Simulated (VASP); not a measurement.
# Electron bands of MgTe

MgTe, hexagonal, space group P6₃mc (No. 186); a = 4.520 Å and c = 7.330 Å. The plot shows bands computed with LDA in VASP (a plane-wave cutoff of 350 eV and 6 × 6 × 4 k-points). Dots are the computed points. Zero is the top of the valence band.

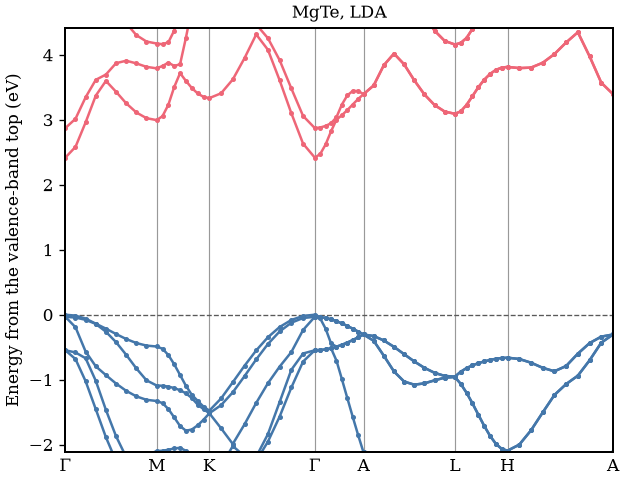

Both band edges lie at Γ on this path. The gap is 2.42 eV and direct on this path, to within 0.01 eV. LDA as a rule gives too small a gap, so the measured one is probably larger. No spin–orbit coupling is included, which for Te changes the bands noticeably.

Run time: 14 s on 8 MPI ranks of Intel Xeon Platinum 8488C (Sapphire Rapids), shared host (VASP, SCF and bands, LDA, MgTe, 4 atoms, k-mesh 6×6×4, cutoff 350 eV).
